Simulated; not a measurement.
## Vibrations at H_i in La2O3 (P-3m1)

Which modes are local to H_i in La2O3 (P-3m1), and how do they shift with mass?

Calculated with an electronic-structure code; plane-wave PAW DFT, PBE; finite-displacement force constants among the atoms nearest to a defect, the others at rest; PAW set soft_1.

### 1. Starting point

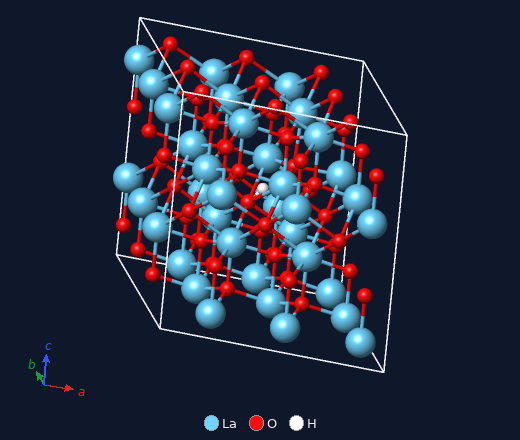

The cell as given, slightly off an axis (lanthanum blue, oxygen red, hydrogen white).

The cell holds 91 atoms: 36 La, 54 O and 1 H. Its edges and angles: a = 11.822 Å, b = 11.822 Å, c = 12.376 Å, α = 90.0°, β = 90.0°, γ = 120.0°. It derives from La2O3 (space group P-3m1). Nearest the centre at fractional (0.707, 0.626, 0.545): H91 at 0.75 Å, O90 at 1.07 Å, La77 at 1.93 Å, O88 at 2.22 Å, O48 at 2.56 Å, La41 at 2.93 Å, La81 at 2.94 Å, La47 at 3.00 Å. The cell carries charge +1.

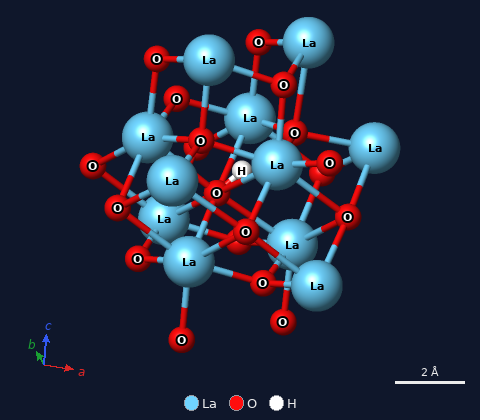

The atoms within 5 Å of the centre.

The cell's shortest repeat is 11.8 Å.

### 2. Vibrational modes, charge +1

Displacing only the atoms next to the defect is far cheaper than the whole cell and serves for modes that stay there; each atom costs up to six self-consistent solves.

The 5 atoms nearest to the defect's light atom are displaced in turn, the others stay at rest.

File phon.qp1/input.yaml:

```yaml
crystal:
  lattice:
    - [11.82171805, -9.0e-08, 0.0]
    - [-5.91085895, 10.23790819, 0.0]
    - [0.0, 0.0, 12.37571901]
  atoms:
    - { symbol: La, position: [0.22283379217, 0.11171080936, 0.37644541662] }
    - { symbol: La, position: [0.11409206687, 0.22284600115, 0.12371414653] }
[... 7 atom lines left out ...]
    - { symbol: O, position: [0.00415453865, 0.01055944098, 0.50020786298] }
[... 13 atom lines left out ...]
    - { symbol: O, position: [0.11140237356, 0.88846321283, 0.32530800962] }
[... 2 atom lines left out ...]
    - { symbol: La, position: [0.10529310612, 0.88541603828, 0.62006968146] }
[... 1 atom line left out ...]
    - { symbol: O, position: [0.09921421966, 0.88237203263, 0.81497565983] }
    - { symbol: O, position: [0.00413284311, 0.65912676789, 0.50019450248] }
[... 3 atom lines left out ...]
    - { symbol: O, position: [0.44588626192, 0.22181855272, 0.32306823646] }
[... 2 atom lines left out ...]
    - { symbol: La, position: [0.44190637985, 0.21911620587, 0.62412372251] }
[... 3 atom lines left out ...]
    - { symbol: La, position: [0.55440681145, 0.44003454348, 0.37405731923] }
[... 1 atom line left out ...]
    - { symbol: O, position: [0.55658878883, 0.44415662339, 0.17867899466] }
    - { symbol: O, position: [0.44823566524, 0.55687057056, 0.32552730083] }
[... 1 atom line left out ...]
    - { symbol: La, position: [0.55592324063, 0.44253791698, 0.87598187813] }
    - { symbol: La, position: [0.4411923607, 0.55337668943, 0.62766282183] }
    - { symbol: O, position: [0.55674257099, 0.44412973222, 0.67540986106] }
    - { symbol: O, position: [0.44599961321, 0.55576810332, 0.82351411764] }
    - { symbol: O, position: [0.33185083763, 0.33111846519, 0.50099619939] }
    - { symbol: La, position: [0.55439120474, 0.77987127224, 0.37407433274] }
[... 4 atom lines left out ...]
    - { symbol: La, position: [0.55591588731, 0.7789190404, 0.87600509903] }
[... 1 atom line left out ...]
    - { symbol: O, position: [0.55676357273, 0.7781781897, 0.67542725382] }
[... 1 atom line left out ...]
    - { symbol: O, position: [0.33189553341, 0.66623853883, 0.50100864731] }
[... 9 atom lines left out ...]
    - { symbol: O, position: [0.67142768302, 0.00486616321, 0.5043743132] }
    - { symbol: La, position: [0.89287001987, 0.44460553173, 0.37522920103] }
[... 2 atom lines left out ...]
    - { symbol: O, position: [0.77841652359, 0.55569570011, 0.32572526328] }
[... 2 atom lines left out ...]
    - { symbol: La, position: [0.78010724487, 0.53854449156, 0.62727352496] }
    - { symbol: O, position: [0.89409426003, 0.43989249271, 0.6821674493] }
    - { symbol: O, position: [0.78038064948, 0.55314846421, 0.82124111846] }
    - { symbol: O, position: [0.67140209274, 0.3320928597, 0.50434783665] }
    - { symbol: La, position: [0.89310893663, 0.77930259876, 0.37344174746] }
[... 1 atom line left out ...]
    - { symbol: O, position: [0.88953072649, 0.77752989756, 0.18016014739] }
    - { symbol: O, position: [0.77841832571, 0.88822403004, 0.32575623553] }
[... 1 atom line left out ...]
    - { symbol: La, position: [0.88292758902, 0.77422446647, 0.87641660576] }
    - { symbol: La, position: [0.78012599884, 0.90712836667, 0.62731593531] }
    - { symbol: O, position: [0.8677990633, 0.76668574729, 0.65166116122] }
    - { symbol: O, position: [0.78038557259, 0.89276870348, 0.82128313887] }
    - { symbol: O, position: [0.65926185933, 0.66236035014, 0.49509449626] }
    - { symbol: H, position: [0.72577980933, 0.69565727167, 0.55291121901] }
  host:
    repeats: [3, 3, 2]
    atoms:
      - { symbol: La, position: [0.66666667, 0.33333333, 0.75262921] }
      - { symbol: La, position: [0.33333333, 0.66666667, 0.24737079] }
      - { symbol: O, position: [0.66666667, 0.33333333, 0.35468773] }
      - { symbol: O, position: [0.33333333, 0.66666667, 0.64531227] }
      - { symbol: O, position: [0.0, 0.0, 0.0] }
total_charge: 1
basis:
  ecutwfc: 420
  xc_grid: 2
hamiltonian:
  xc: pbe
  pseudopotentials: { kind: paw, paw: { folder: soft_1 } }
kpoints:
  mp_grid: { grid: [1, 1, 1] }
scf:
  occupations: { method: fermi_dirac, width: 0.01 }
  max_iter: 100
output: {}
checkpoint:
  read: "../qp1.relax_smeared.run"
  write: "../phon.qp1.run"
  compress: false
  write_wavefunctions: false
  write_every: 100000
phonons:
  supercell: [1, 1, 1]
  displaced_sites: [76, 86, 87, 89, 90]
```

Started as:

```
> dft run input.yaml --threads 4 --pin off --max-ram 7536MiB --backend cpu --events-out ev --progress --plain --runs-dir out
```

Numbers of over 12 decimals in the logs are rounded to 6 here.

What it wrote:

```text
[... repeated set-up lines and file paths are left out, and long positions are rounded to six places ...]
Engine: dft, aarch64-unknown-linux-gnu
Pseudopotentials: kind: paw
Pseudopotential: La, paw, valence charge 11, recommended cutoff 420 eV (normal), soft_1/La.paw
Pseudopotential: O, paw, valence charge 6, recommended cutoff 420 eV (normal), soft_1/O.paw
Pseudopotential: H, paw, valence charge 1, recommended cutoff 420 eV (normal), soft_1/H.paw
Functional definition: PBE
  parameter kappa = 0.804
  parameter beta = 0.066725
  exchange = pbe_x(kappa = kappa, mu = beta*pi^2/3)
  correlation = pbe_c(beta = beta)
Crystal: 91 atoms, lattice volume = 1497.829 Å³
Basis set: ecut = 420 eV, 29333 PW (Γ), exchange–correlation on 160×160×180 points (8 copies of the dense FFT grid, shifted against one another)
Bands: 451, of which v1, the nominal top of the filled ones, is band 360 counted from 1 (359 counted from 0)
Symmetry: 1 space group operations
k-points: 1
Non-local potential: La, projectors of the file, l = 0: 3, l = 1: 2, l = 2: 2, l = 3: 3
Non-local potential: O, projectors of the file, l = 0: 2, l = 1: 2, l = 2: 1
Non-local potential: H, projectors of the file, l = 0: 2, l = 1: 1
PAW form: soft (Blöchl's): semilocal exchange-correlation on the pseudo side does not see the compensation charge
PAW one-centre angular grid: La, 590 points (default); XC on 64 Gauss nodes
PAW one-centre angular grid: O, 110 points (default); XC on 64 Gauss nodes
PAW one-centre angular grid: H, 110 points (default); XC on 64 Gauss nodes
Initial density: read from a saved state, or passed on in memory by an earlier SCF of this step, an earlier step, the calling program or the single point that the run made first
Stability of the state it starts from, as read at its close in the unpolarized treatment: not read negative (Ritz values of 1 − χ₀K, real part plus size of imaginary part, from 1.1 to 1.5, by its mixing steps under no symmetry)
Initial wavefunctions: those read from a saved state, or passed on in memory by an earlier step or the calling program
Functional: x = pbe(κ = 0.804, μ = 0.219515), c = pbe(β = 0.066725)
iter 1 solved again at ethr=6.54e-12 eV; its pass at ethr=3.10e-3 eV (dr2=4.71e-8 eV) is discarded
SCF iter   1: F=—  HF=-255851.875628 eV  |F-HF|=—  |Δ(HF+E_count)|=         —  Δρ=1.97e-6  dr2=4.70e-8  ethr=6.54e-12  ⟨swp⟩=4.0  Hψ=1606  notcnv=0
preconditioner: auto → Resta (q_TF=auto, 2.415 Å⁻¹)  ε∞=4.8  [insulator: Δε(μ)=3.846 eV  Ē_g=12.473 eV  σ=0.010 eV  W_gap=1.00  n_scr=362 (ndim 8)  ℏωp=24.4 eV  f_vac=0.023  D(μ)=0.00/eV (n_scr^D=0)  ε∞_Penn≈4.8]
SCF iter   2: F=—  HF=-255851.875628 eV  |F-HF|=—  |Δ(HF+E_count)|=   6.98e-9  Δρ=9.84e-7  dr2=1.31e-8  ethr=6.52e-12  ⟨swp⟩=2.0  Hψ=775  notcnv=0
SCF iter   3: F=—  HF=-255851.875628 eV  |F-HF|=—  |Δ(HF+E_count)|=   4.25e-9  Δρ=5.49e-7  dr2=4.74e-9  ethr=1.81e-12  ⟨swp⟩=2.0  Hψ=740  notcnv=0
SCF iter   4: F=—  HF=-255851.875628 eV  |F-HF|=—  |Δ(HF+E_count)|=   5.36e-9  Δρ=3.55e-7  dr2=1.73e-9  ethr=1.00e-12  ⟨swp⟩=3.0  Hψ=776  notcnv=0
SCF iter   5: F=—  HF=-255851.875628 eV  |F-HF|=—  |Δ(HF+E_count)|=  7.57e-10  Δρ=6.44e-8  dr2=1.07e-10  ethr=1.00e-12  ⟨swp⟩=2.0  Hψ=702  notcnv=0
SCF iter   6: F=-255851.875628 eV  HF=-255851.875628 eV  |F-HF|=5.82e-11  |Δ(HF+E_count)|=  1.16e-10  Δρ=2.84e-8  dr2=1.36e-11  ethr=1.00e-12  ⟨swp⟩=5.0  Hψ=1500  notcnv=0
SCF 1 converged in 6 iterations: F = -255851.875628 eV  dr2 = 1.36e-11
[...]
SCF 2 converged in 10 iterations: F = -255851.875564 eV  dr2 = 3.98e-12
[...]
SCF 3 converged in 8 iterations: F = -255851.875583 eV  dr2 = 7.46e-13
[...]
SCF 4 converged in 9 iterations: F = -255851.875598 eV  dr2 = 5.39e-12
[...]
SCF 5 converged in 8 iterations: F = -255851.875608 eV  dr2 = 8.71e-13
[...]
SCF 6 converged in 9 iterations: F = -255851.875545 eV  dr2 = 6.02e-12
[...]
SCF 7 converged in 8 iterations: F = -255851.875554 eV  dr2 = 8.86e-13
[...]
SCF 8 converged in 10 iterations: F = -255851.875585 eV  dr2 = 2.17e-12
[...]
SCF 9 converged in 8 iterations: F = -255851.875580 eV  dr2 = 6.52e-13
[...]
SCF 10 converged in 9 iterations: F = -255851.875607 eV  dr2 = 3.39e-12
[...]
SCF 11 converged in 8 iterations: F = -255851.875598 eV  dr2 = 1.07e-12
[...]
SCF 12 converged in 10 iterations: F = -255851.875559 eV  dr2 = 5.37e-12
[...]
SCF 13 converged in 8 iterations: F = -255851.875566 eV  dr2 = 5.96e-13
[...]
SCF 14 converged in 10 iterations: F = -255851.875580 eV  dr2 = 4.47e-12
[...]
SCF 27 converged in 8 iterations: F = -255851.875581 eV  dr2 = 6.47e-13
[...]
SCF 28 converged in 9 iterations: F = -255851.875604 eV  dr2 = 4.43e-12
[...]
SCF 29 converged in 8 iterations: F = -255851.875594 eV  dr2 = 5.96e-13
[...]
SCF 30 converged in 9 iterations: F = -255851.875620 eV  dr2 = 3.20e-12
[...]
SCF 31 converged in 8 iterations: F = -255851.875617 eV  dr2 = 5.76e-13
SCF converged after 6 iterations
Free energy (F): -255851.875628 eV
Harris-Foulkes:  -255851.875628 eV  (|F-HF|=5.82e-11)
Internal energy: -255851.875628 eV  (E = F + TS)
E sigma→0 (E₀):  -255851.875628 eV
Fermi energy:    11.314472 eV
--- Per-component energies (eV) ---
  E_band       = -341.480889
  E_kinetic    = 15846.306522
  E_local      = -27341.968045  (includes V_loc(G=0)·N_el)
  E_nonlocal   = 5960.627363
  E_hartree    = 10193.685918
  E_xc         = -9072.810202
  E_vxc        = -10234.234720  (∫ρ·V_xc dr)
  E_paw        = -203776.582315  (= ΣΔE_a)
  E_vpaw       = -4959.623575  (= ΣTr[D̂ρ^β])
  E_aug_tail   = 0.039731  (compensation charges beyond the density's cutoff)
  E_ewald      = -47661.174601
  E_smearing   = -0.000000  (= −TS)
  E_closure    = 0.000000  (closes the sum)
  E_deformation_potential = 20.200672  (in the stress; not in F)
  Σ components = -255851.875628   (vs F -255851.875628, Δ=0.00e0)
--- Forces (eV/Å), atoms counted from 1 ---
  atom   1  La    -0.00162818     0.00121346     0.00033125
  atom   2  La    -0.00118161    -0.00058925    -0.00043419
  [... 38 atoms left out ...]
  atom  41  La    -0.00031692    -0.00049225     0.00135091
  [... 5 atoms left out ...]
  atom  47  La     0.00100883     0.00058579     0.00044304
  atom  48  O      0.00041829     0.00058248    -0.00053719
  [... 25 atoms left out ...]
  atom  74  O     -0.00071444     0.00088910    -0.00045551
  [... 2 atoms left out ...]
  atom  77  La    -0.00128530    -0.00064995     0.00164497
  [... 3 atoms left out ...]
  atom  81  La    -0.00192094     0.00041068     0.00282593
  [... 5 atoms left out ...]
  atom  87  La    -0.00145397    -0.00668564    -0.00356823
  atom  88  O      0.00950667     0.00212015     0.00065424
  [... 1 atom left out ...]
  atom  90  O     -0.00372075    -0.00211747    -0.00169568
  atom  91  H      0.00095696     0.00180794    -0.00163429
  max |Σ_I F_I| component: 3.37e-6 eV/Å
--- Band table (eV) ---
  k-point 0: bands = ["-20.4352", "-20.3562", "-20.3447", "-20.3136", [... 443 left out ...] "14.6123", "14.6141", "14.6181", "14.6194"]
--- Phonons: 30 displaced members + reference (amplitude 0.0025 Å, Σ member SCF iterations 264) ---
  symmetry images taken by strict's conditions (phonons.symmetry_images: auto; settled by no image being taken that strict refuses)
  force constants formed among 5 of 91 sites (La 76, La 86, O 87, O 89, H 90); the other 86 at rest. The modes move the named sites alone.
  the frequencies, the zero-point energy and the sums are of the block with the acoustic sum rule laid on its rows. Row sums over every site: 3.2e-4 eV/Å² at the most
  transpose residual: 2.4e-4 eV/Å²
  largest component of a force at the reference: 9.5e-3 eV/Å on a named site, 7.3e-3 eV/Å on a site at rest
  frequencies among the named sites at Γ of the cell (cm⁻¹): 129.20 130.82 141.54 144.18 157.78 191.68 197.60 231.77 241.85 263.41 341.17 419.46 682.54 1160.23 3282.66
  unstable modes among the named sites: 0
  frequencies as built, with no sum rule (cm⁻¹): 129.20 130.82 141.54 144.18 157.78 191.68 197.59 231.77 241.84 263.40 341.16 419.46 682.55 1160.23 3282.65
  zero-point energy: 0.478325 eV/cell   skipped modes (ω ≤ 0): 0
  not written: the harmonic force-constant file, the file of eigenvectors (these modes' are written with the force constants), the density of states and the dispersion, which are of every site
```

Elapsed: 11 min, on 4 threads of Arm Neoverse V2, shared host; peak memory 2.3 GiB.

Frequencies (cm⁻¹): 129, 131, 142, 144, 158, 192, 198, 232, 242, 263, 341, 419, 683, 1160, 3283.

The highest modes, neighbours within 0.3 cm⁻¹ together, with the atoms that hold the largest share of the mass-weighted motion:

| mode (cm⁻¹) | modes | mostly on | share |
| --- | --- | --- | --- |
| 3283 | 1 | H91 | 0.94 |
| 1160 | 1 | H91 | 0.99 |
| 683 | 1 | H91 | 0.95 |
| 419 | 1 | O88 | 0.97 |
| 341 | 1 | O88 | 0.90 |
| 263 | 1 | 2 O atoms | 0.96 |
| 242 | 1 | 2 O atoms | 0.90 |
| 232 | 1 | O90 | 0.96 |
| 198 | 1 | 2 O atoms | 0.83 |
| 192 | 1 | 2 La atoms | 0.96 |
| 158 | 1 | 2 La atoms | 0.96 |
| 144 | 1 | 2 La atoms | 0.98 |

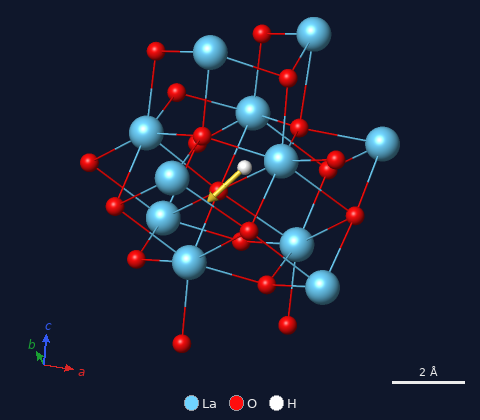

Displacements in the mode at 3283 cm⁻¹; arrows are exaggerated.

The same force constants with one atom's mass changed (harmonic; one of equivalent atoms and modes; a selection: the three modes with most weight on each atom were tried, and rows pass where the shift fits the atom's share). 0.113 u is the muon, whose zero-point motion makes the harmonic value poor.

| atom | mass (u) | new mass (u) | mode (cm⁻¹) | with the new mass (cm⁻¹) | old over new |
| --- | --- | --- | --- | --- | --- |
| H91 | 1.008 | 0.113 | 3283 | 9508 | 0.345 |
| H91 | 1.008 | 0.113 | 1160 | 3447 | 0.337 |
| H91 | 1.008 | 0.113 | 682 | 1998 | 0.342 |
| H91 | 1.008 | 2.014 | 3283 | 2395 | 1.370 |
| H91 | 1.008 | 2.014 | 1160 | 824 | 1.407 |
| H91 | 1.008 | 2.014 | 682 | 495 | 1.378 |
| H91 | 1.008 | 3.016 | 3283 | 2016 | 1.629 |
| H91 | 1.008 | 3.016 | 1160 | 677 | 1.714 |
| H91 | 1.008 | 3.016 | 682 | 418 | 1.634 |
| O88 | 15.999 | 17.999 | 420 | 396 | 1.059 |
| O88 | 15.999 | 17.999 | 341 | 324 | 1.053 |
| O90 | 15.999 | 17.999 | 263 | 253 | 1.039 |
| O88 | 15.999 | 17.999 | 242 | 236 | 1.026 |
| O90 | 15.999 | 17.999 | 232 | 219 | 1.058 |

### 3. Outcome

```yaml
atoms_displaced: 5
highest_modes: 3283, 1160, 683, 419 cm⁻¹
highest_mode_lies_on: H91, share 0.94
```

In words: The highest mode among the displaced atoms lies at 3283 cm⁻¹, with a share of 0.94 on H91. More than 3 % above the host's highest zone-centre mode (537 cm⁻¹, from a linear-response run of the host's unit cell, which may be at another functional or a lower cutoff, so it is good to some per cent) lie 3283 cm⁻¹ (H91), 1160 cm⁻¹ (H91), 683 cm⁻¹ (H91). A mode above the host's spectrum can't spread into the crystal, and holding atoms can only lower the highest mode, so that one is local unless the host has higher modes off the zone centre. In the relaxed cell the nearest neighbours of H91 are O90 at 0.99 Å, O88 at 1.90 Å and La77 at 2.43 Å. Deuterium moves the 3283 cm⁻¹ mode to 2395 cm⁻¹, a ratio of 1.370 against √2 = 1.414 for a hydrogen on a fixed wall. These values are harmonic: anharmonicity lowers a free stretch of hydrogen by some per cent, and for hydrogen in a short hydrogen bond or a bridge it is much larger. Limits: harmonic modes at zero temperature, the far atoms held, one cell of 91 atoms sampled at the zone centre, and PBE's own bond lengths, which move frequencies by a few per cent.

[Logs are printed without paths, hosts, clocks, repeated set-up lines and the standing remarks that a program may print on its own settings, such as how far it seeks lower states.]

[Hosts, paths, dates, database ids (printed as entryN), source tags and the programs' standing remarks are cut or masked in the printed files.]

[For some hosts the program warned that the k-mesh of the response run may be too coarse for force constants and the static dielectric constant; such warnings are not shown here.]
